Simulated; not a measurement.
## BClO: single-point calculation

- system: BClO
- method: RKS B3LYP-D4/def2-TZVPP

The geometry comes from this level: PBE0-D4/def2-TZVP.

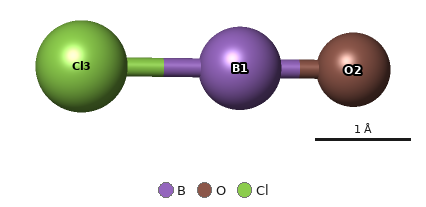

Fig. 1: The input geometry (ball-and-stick view, seen on its broad side; atoms are numbered from 1 in the order of the input).

### Results in brief

- outcome: converged
- total energy: −15250.0658 eV
- mean-field energy: −15249.9881 eV
- dispersion energy: −0.0777 eV
- SCF solution under orbital rotations: stable
- hardware: 4 threads of AMD EPYC, 180 GiB of memory available, shared host
- wall time: 1.1 s (CPU time 3 s)
- peak memory: 0.46 GiB

### Input file
```yaml
crystal:
  periodic: [false, false, false]
  atoms:
    - {symbol: B, position_ang: [-0.693545, -1.297854, 1.132289]}
    - {symbol: O, position_ang: [-1.563033, -0.664052, 1.671814]}
    - {symbol: Cl, position_ang: [0.520381, -2.182730, 0.379037]}
basis:
  gaussian: {orbitals: def2-TZVPP}
hamiltonian: {xc: {name: B3LYP}, dispersion: d4}
```

Run as:
```bash
dft run in.yaml --threads 4 --pin off --events-out ev --progress --plain --max-ram 9574MiB
```

### Log
```
Functional definition: B3LYP
  name "B3LYP"
  cite "Stephens, Devlin, Chabalowski & Frisch, J. Phys. Chem. 98, 11623 (1994) doi:10.1021/j100096a001"
  cite "Becke, Phys. Rev. A 38, 3098 (1988) doi:10.1103/PhysRevA.38.3098"
  cite "Lee, Yang & Parr, Phys. Rev. B 37, 785 (1988) doi:10.1103/PhysRevB.37.785"
  cite "Vosko, Wilk & Nusair, Can. J. Phys. 58, 1200 (1980) doi:10.1139/p80-159"
  parameter a0 = 0.2
  parameter ax = 0.72
  parameter ac = 0.81
  exchange = (1 - a0 - ax)*slater_x + ax*b88_x + a0*exact_x
  correlation = (1 - ac)*vwn_rpa_c + ac*lyp_c
633 factors; their error is unknown
mean field evaluation 1: about -15243.1355 eV, gradient 6.2e1 eV
mean field evaluation 2: about -15194.8200 eV, gradient 1.6e2 eV
mean field evaluation 4: about -15249.8296 eV, gradient 7.8e0 eV
mean field evaluation 8: about -15249.9570 eV, gradient 1.1e-1 eV
mean field evaluation 16: about -15249.9879 eV, gradient 1.3e-5 eV
mean field -15249.98787354 eV, -560.4267175396 hartree, gradient 1.3e-5 eV, S^2 0.000000; 0 other end points of the search recorded, 0 dependent functions left out
reference -15249.98807330 eV, -560.4267248807 hartree; 15, 15 occupied and 89, 89 virtual orbitals, 633 factors
Total energy: -15250.06575969 eV, -560.4295798029 hartree
```
